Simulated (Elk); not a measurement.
# GdIn3: which magnetic order is lowest, part 2 of 2

Wanted: the moments of GdIn3 and the energy of each order that was tried.

Elk 11.2.3 (patched build); PBE with U = 6.00 eV on Gd f; all-electron APW+lo, Dirac cores, scalar-relativistic bands.

So far. Step 2 (Order 1, typed as ferro +): After 61 cycles the largest moment stands at 7.15 μB.

## (3) Order 2, typed as antiferro q=(0,1/2,1/2) +-

Reversing part of the moments tests the sign of the couplings between them.

The cell is doubled to 8 atoms to hold this order. Its mesh is chosen so that both cells sample the same points.

Contents of elk.in:

```
tasks
  0

xctype
  20

rgkmax
  7.0

nempty
  8

swidth
  0.001837

reducebf
  0.6

epsengy
  1e-05

maxscl
  100

lmaxi
  3

lmaxo
  10

lmaxapw
  10

spinpol
  .true.

sppath
  './'

avec
  8.76708250925 0.00000000000 0.00000000000
  0.00000000000 17.53416501849 0.00000000000
  0.00000000000 8.76708250925 8.76708250925

atoms
  2
  'Gd.in'
  2
  0.0000000000 0.0000000000 0.0000000000   0.000000 0.000000 -0.500000
  0.0000000000 0.5000000000 0.0000000000   0.000000 0.000000 0.500000
  'In.in'
  6
  0.5000000000 0.7500000000 0.5000000000   0.000000 0.000000 0.000000
  0.5000000000 0.2500000000 0.5000000000   0.000000 0.000000 0.000000
  0.0000000000 0.0000000000 0.5000000000   0.000000 0.000000 0.000000
  0.0000000000 0.5000000000 0.5000000000   0.000000 0.000000 0.000000
  0.5000000000 0.2500000000 0.0000000000   0.000000 0.000000 0.000000
  0.5000000000 0.7500000000 0.0000000000   0.000000 0.000000 0.000000

ngridk
  8 4 8

dft+u
  1 1
  1 3 0.220496 0.000000
```

Launch:

```sh
$ OMP_NUM_THREADS=16 elk
```

Numbers of over 12 decimals in the logs are rounded to 6 here.

Log:

```text
Warning(init1): few empty states an atom for a second variation :    8.000000000
 they are its basis, with spin, DFT+U, afieldc (12 by default), in Hartree-Fock and RDMFT; 30 and more for pressures
Warning(linengy): could not find 2 linearisation energies in s.c. loop 11
Warning(linengy): could not find 1 linearisation energies in s.c. loop 12
Warning(linengy): could not find 1 linearisation energies in s.c. loop 17
Warning(linengy): could not find 1 linearisation energies in s.c. loop 19
Warning(linengy): could not find 1 linearisation energies in s.c. loop 20
Warning(linengy): could not find 1 linearisation energies in s.c. loop 21
Warning(linengy): could not find 1 linearisation energies in s.c. loop 22
Warning(gndstate): core states of species 2 leak from the muffin-tin :   0.1286295572E-03

--- INFO.OUT ---
┌─────────────────────────┐
│ Elk code version 11.2.3 │
└─────────────────────────┘

All units are atomic (Hartree, Bohr, etc.)

┌─────────────────────────────────────────────────┐
│ Ground-state run starting from atomic densities │
└─────────────────────────────────────────────────┘

Lattice vectors :
   8.767082509       0.000000000       0.000000000
   0.000000000       17.53416502       0.000000000
   0.000000000       8.767082509       8.767082509

Species : 1 (Gd)
 parameters loaded from : Gd.in
 name : gadolinium
 nuclear charge    :   -64.00000000
 electronic charge :    64.00000000
 atomic mass :    286649.2145
 muffin-tin radius :    2.800000000
 number of radial points in muffin-tin :   1393
 inner part over the whole radius :   0.9992705866E-02
 number on inner part of muffin-tin    :    998
 approximate nuclear radius :   0.9600684756E-04
 number of mesh points to nuclear radius :    511
 atomic positions (lattice), magnetic fields (Cartesian) :
  1 :   0.00000000  0.00000000  0.00000000    0.00000000  0.00000000 -0.50000000
  2 :   0.00000000  0.50000000  0.00000000    0.00000000  0.00000000  0.50000000

Species : 2 (In)
 parameters loaded from : In.in
 name : indium
 nuclear charge    :   -49.00000000
 electronic charge :    49.00000000
 atomic mass :    209300.4102
 muffin-tin radius :    2.600000000
 number of radial points in muffin-tin :   1193
 inner part over the whole radius :   0.9943151076E-02
 number on inner part of muffin-tin    :    850
 approximate nuclear radius :   0.8768807633E-04
 number of mesh points to nuclear radius :    427
 atomic positions (lattice), magnetic fields (Cartesian) :
  1 :   0.50000000 -0.25000000  0.50000000    0.00000000  0.00000000  0.00000000
  2 :   0.50000000  0.25000000  0.50000000    0.00000000  0.00000000  0.00000000
  3 :   0.00000000  0.00000000  0.50000000    0.00000000  0.00000000  0.00000000
  4 :   0.00000000  0.50000000  0.50000000    0.00000000  0.00000000  0.00000000
  5 :   0.50000000  0.25000000  0.00000000    0.00000000  0.00000000  0.00000000
  6 :   0.50000000 -0.25000000  0.00000000    0.00000000  0.00000000  0.00000000

Total number of atoms per unit cell :    8
Total muffin-tin volume :    625.6377050
 ratio of muffin-tin to unit cell volume :   0.4642240510

Spin treatment :
 spin-polarised
 global magnetic field (Cartesian) :    0.000000000       0.000000000       0.000000000
 collinear magnetisation in z-direction

Number of Bravais lattice symmetries :   16
Number of crystal symmetries         :   32
Crystal has inversion symmetry
Real symmetric eigensolver will be used

k-point grid :      8     4     8
k-point offset :    0.000000000       0.000000000       0.000000000
k-point set is reduced with full crystal symmetry group
Total number of k-points :       45

Muffin-tin radius times maximum |G+k| :    7.000000000
 using average radius
Maximum |G+k| for APW functions       :    2.641509434
Maximum (1/2)|G+k|²                   :    3.488786045
Maximum |G| for potential and density :    12.00000000
Constant for pseudocharge density :    8
 order of it for each species :   15  15
 order of it for pair densities of each species (exact exchange by exxq0 0: 19) :   11   9
Radial integration step length :    1

G-vector grid sizes :     35    70    48
Number of G-vectors :    39237

Maximum angular momentum used for
 APW functions            :   10
 outer part of muffin-tin :   10
 inner part of muffin-tin :    3

Number of empty states         :     64
Total number of valence states :    280
Total number of core states    :    272

Third-order local-orbitals added for an l without core states : T
Total number of local-orbitals :    170

Exchange-correlation functional :     20     0     0
 Perdew-Burke-Ernzerhof, Phys. Rev. Lett. 77, 3865 (1996)
 gradient requirement :    1
 generalised gradient approximation (GGA)

DFT+U calculation
 fully localised limit (FLL)
 see Phys. Rev. B 52, R5467 (1995)
 species : 1 (Gd), l = 3, U =   0.22049600, J =   0.00000000

Smearing type :    3
 Fermi-Dirac
Smearing width :   0.1837000000E-02
Effective electronic temperature (K) :    580.0787206

Mixing type :    3
 Broyden mixing, J. Phys. A: Math. Gen. 17, L317 (1984)

Kohn-Sham potential initialised from atomic data

┌──────────────────────────────┐
│ Self-consistent loop started │
└──────────────────────────────┘

┌─────────────────┐
│ Loop number : 1 │
└─────────────────┘

Energies :
 Fermi                       :     0.118567
 sum of occupied eigenvalues :     -35172.974542432
 electron kinetic            :      61721.317375082
 core electron kinetic       :      60001.723300917
 Coulomb                     :     -118119.51473034
 Coulomb potential           :     -94844.428507852
 nuclear-nuclear             :     -5864.1120911236
 electron-nuclear            :     -129801.77141625
 Hartree                     :      17546.368777041
 Madelung                    :     -70697.300476410
 xc potential                :     -2048.9233037794
 xc effective B-field        :    -0.873507
 external B-field            :      0.000000
 exchange                    :     -1440.4870686999
 correlation                 :     -23.222291672288
 DFT+U                       :      1.581620
 electron entropic           :    -0.10343351413459E-01
 total energy                :     -57860.335439281
 (external B-field energy excluded from total)

Density of states at Fermi energy :    946.6859453
 (states/Hartree/unit cell)

Estimated indirect band gap :   0.2140197207E-03
 from k-point 12 to k-point 10
Estimated direct band gap   :   0.6200453356E-03
 at k-point 6

Charges :
 core                        :    272.0000000
 valence                     :    150.0000000
 interstitial                :    12.79653462
 muffin-tins (core leakage)
  species : 1 (Gd)
   atom 1                    :    63.17846983     (  0.9848363817E-05)
   atom 2                    :    63.17846983     (  0.9848363817E-05)
  species : 2 (In)
   atom 1                    :    47.14218475     (  0.1341605568E-03)
   atom 2                    :    47.14218475     (  0.1341605568E-03)
   atom 3                    :    47.13889336     (  0.1341605568E-03)
   atom 4                    :    47.13889336     (  0.1341605568E-03)
   atom 5                    :    47.14218475     (  0.1341605568E-03)
   atom 6                    :    47.14218475     (  0.1341605568E-03)
 total in muffin-tins        :    409.2034654
 total calculated charge     :    421.9991717
 total charge                :    422.0000000
 error                       :   0.8283063909E-03

Moments :
 interstitial                :  -0.7957076068E-16
 muffin-tins
  species : 1 (Gd)
   atom 1                    :    5.773545785
   atom 2                    :   -5.773545785
  species : 2 (In)
   atom 1                    :  -0.1327502666E-24
   atom 2                    :  -0.1327502666E-24
   atom 3                    :   0.1212648353E-19
   atom 4                    :   0.1212648353E-19
   atom 5                    :  -0.1327502666E-24
   atom 6                    :  -0.1327502666E-24
 total in muffin-tins        :  -0.1776332587E-14
 total moment                :  -0.1855903348E-14

[... earlier loops left out ...]

┌──────────────────┐
│ Loop number : 55 │
└──────────────────┘

Energies :
 Fermi                       :     0.254252
 sum of occupied eigenvalues :     -35141.702043025
 electron kinetic            :      61686.045674332
 core electron kinetic       :      60002.414593539
 Coulomb                     :     -118087.18312722
 Coulomb potential           :     -94920.053474709
 nuclear-nuclear             :     -5864.1120911236
 electron-nuclear            :     -129660.76825579
 Hartree                     :      17437.697219697
 Madelung                    :     -70627.156389863
 xc potential                :     -1906.3099643015
 xc effective B-field        :     -1.384278
 external B-field            :      0.000000
 exchange                    :     -1437.9325281220
 correlation                 :     -23.164397873182
 DFT+U                       :      1.527635
 electron entropic           :    -0.77444821725151E-03
 total energy                :     -57860.707518665
 (external B-field energy excluded from total)

Density of states at Fermi energy :    67.72156865
 (states/Hartree/unit cell)

Estimated indirect band gap :   0.2723392689E-03
 from k-point 29 to k-point 9
Estimated direct band gap   :   0.7434520775E-02
 at k-point 38

Charges :
 core                        :    272.0000000
 valence                     :    150.0000000
 interstitial                :    13.67576528
 muffin-tins (core leakage)
  species : 1 (Gd)
   atom 1                    :    62.02812456     (  0.9607081672E-05)
   atom 2                    :    62.02812456     (  0.9607081672E-05)
  species : 2 (In)
   atom 1                    :    47.37818386     (  0.1286295572E-03)
   atom 2                    :    47.37818386     (  0.1286295572E-03)
   atom 3                    :    47.37762509     (  0.1286224229E-03)
   atom 4                    :    47.37762509     (  0.1286224229E-03)
   atom 5                    :    47.37818386     (  0.1286295572E-03)
   atom 6                    :    47.37818386     (  0.1286295572E-03)
 total in muffin-tins        :    408.3242347
 total calculated charge     :    421.9992054
 total charge                :    422.0000000
 error                       :   0.7946187756E-03

Moments :
 interstitial                :  -0.9534604319E-16
 muffin-tins
  species : 1 (Gd)
   atom 1                    :    7.209338107
   atom 2                    :   -7.209338107
  species : 2 (In)
   atom 1                    :  -0.2241493788E-24
   atom 2                    :  -0.2241493788E-24
   atom 3                    :   0.1294722937E-19
   atom 4                    :   0.1294722937E-19
   atom 5                    :  -0.2241493788E-24
   atom 6                    :  -0.2241493788E-24
 total in muffin-tins        :  -0.1776330946E-14
 total moment                :  -0.1871676989E-14

┌──────────────────────────────┐
│ Self-consistent loop stopped │
└──────────────────────────────┘

Warning : core states of species 2 leak from the muffin-tin :   0.1286295572E-03

Wrote STATE.OUT
```

Wall time 58 min (16 threads of Arm Neoverse V2, shared host); peak memory 6.1 GiB.

Spin moment in the muffin-tin sphere by atom:

```csv
atom,spin moment in the muffin-tin sphere (μB)
Gd1,7.21
Gd2,-7.21
In3,0.00
In4,0.00
In5,0.00
In6,0.00
In7,0.00
In8,0.00
```

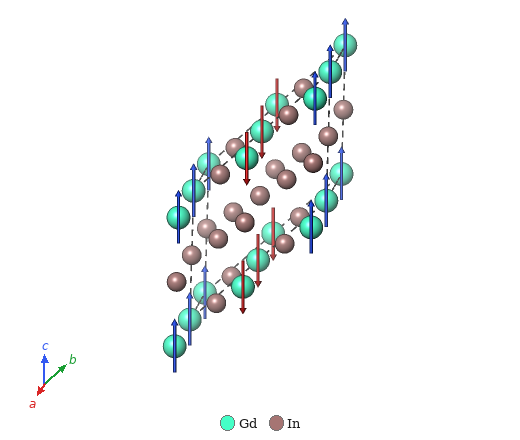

Spin moment in the muffin-tin sphere as arrows, the longest 7.21 μB. Up and down stand for the sign. Arrows give size and sign along the axis of quantisation, drawn up and down the page. The two directions have two colours. 2×1×1 cells are drawn. Some periodic images of atoms are drawn too.

This step gave:

| Quantity | Value |
| --- | --- |
| density of states at the Fermi level | 2.489 states/eV/cell |
| moment between the spheres | 0 μB |
| magnetization | 0 μB |
| final state | antiferromagnetic |

It lies 21.7 meV a seeded atom under the first start, and its largest moment is 7.21 μB against 7.15 μB.

## (4) Start 3: no spin polarisation

A run without seeds gives the energy of the state without moments.

Contents of elk.in:

```
tasks
  0

xctype
  20

rgkmax
  7.0

nempty
  8

swidth
  0.001837

epsengy
  1e-05

maxscl
  100

lmaxi
  3

lmaxo
  10

lmaxapw
  10

sppath
  './'

avec
  8.76708250925 0.00000000000 0.00000000000
  0.00000000000 8.76708250925 0.00000000000
  0.00000000000 0.00000000000 8.76708250925

atoms
  2
  'Gd.in'
  1
  0.0000000000 0.0000000000 0.0000000000   0.000000 0.000000 0.000000
  'In.in'
  3
  0.5000000000 0.0000000000 0.5000000000   0.000000 0.000000 0.000000
  0.0000000000 0.5000000000 0.5000000000   0.000000 0.000000 0.000000
  0.5000000000 0.5000000000 0.0000000000   0.000000 0.000000 0.000000

ngridk
  8 8 8

dft+u
  1 1
  1 3 0.220496 0.000000
```

Launch:

```sh
$ OMP_NUM_THREADS=16 elk
```

Log:

```text
Warning(init1): few empty states an atom for a second variation :    8.000000000
 they are its basis, with spin, DFT+U, afieldc (12 by default), in Hartree-Fock and RDMFT; 30 and more for pressures
Warning(gndstate): core states of species 2 leak from the muffin-tin :   0.1285676550E-03

--- INFO.OUT ---
┌─────────────────────────┐
│ Elk code version 11.2.3 │
└─────────────────────────┘

All units are atomic (Hartree, Bohr, etc.)

┌─────────────────────────────────────────────────┐
│ Ground-state run starting from atomic densities │
[...]
species : 2 (In)
   atom 1                    :    47.36833073     (  0.1285676550E-03)
   atom 2                    :    47.36833073     (  0.1285676550E-03)
   atom 3                    :    47.36833073     (  0.1285676550E-03)
 total in muffin-tins        :    204.3927681
 total calculated charge     :    210.9996021
 total charge                :    211.0000000
 error                       :   0.3979051866E-03

┌──────────────────────────────┐
│ Self-consistent loop stopped │
└──────────────────────────────┘

Warning : core states of species 2 leak from the muffin-tin :   0.1285676550E-03

Wrote STATE.OUT

[key lines of the parts left out:]
total energy                :     -28930.032282175
```

Elapsed: 5 min, on 16 threads; peak memory 1.9 GiB; 43 min of CPU time.

Read from the output:

- density of states at the Fermi level: 2.968 states/eV/cell
- final state: non-magnetic (no spin polarisation)

It lies 8726 meV a seeded atom over the first start.

## (5) Energies of the orders

These are free energies at a smearing of 0.05 eV, so its entropy term is in the differences. They are divided by the number of seeded atoms, so that cells of unlike size compare. Wavevectors q in the names are fractions of the reciprocal vectors of the first run's cell.

Orders:

```csv
start,final state,typed order kept,energy over the lowest (meV a seeded atom),largest sphere moment (μB),net moment (μB a primitive cell),DOS at the Fermi level (states/eV a primitive cell),mesh matched,CPU time (s)
ferro +,ferromagnetic,yes,21.75,7.146,7.202,1.593,yes,8276
"antiferro q=(0,1/2,1/2) +-",antiferromagnetic,yes,0,7.209,0,1.244,yes,42227
no spin polarisation,non-magnetic,-,8748,0,0,2.968,yes,2603
```

## (6) What came out

| Property | Result |
| --- | --- |
| lowest state found | antiferromagnetic (typed antiferro q=(0,1/2,1/2) +-) |
| largest site moment | 7.21 μB |
| next state | ferromagnetic, 21.7 meV a seeded atom higher |
| run without spin seeds, over the lowest | 8748 meV a seeded atom |

In words: The lowest state found is antiferromagnetic, reached from the start antiferro q=(0,1/2,1/2) +-, with moments up to 7.21 μB. The next state costs 22 meV a seeded atom. Under a U a spinless open shell is left with part-filled orbitals, which the U penalises, so its energy is no clean measure of what the moments gain. Only 3 starts are shown; other collinear patterns, canted and longer-period orders are not. The f shell is half filled, so the spin-only picture is fair. A linearisation energy was not found in some loops, which can move the energies.

[Logs and program files are shortened in this print: banners, set-up blocks, solver, clock and traceback lines can be left out without a mark of their own.]

[Logs are printed without paths, hosts, clocks, repeated set-up lines and the standing remarks that a program may print on its own settings, such as how far it seeks lower states.]

[Hosts, paths, dates, database ids (printed as entryN), source tags and the programs' standing remarks are cut or masked in the printed files.]

[Where a cell is said to come from a database of computed structures, the database is the Materials Project.]
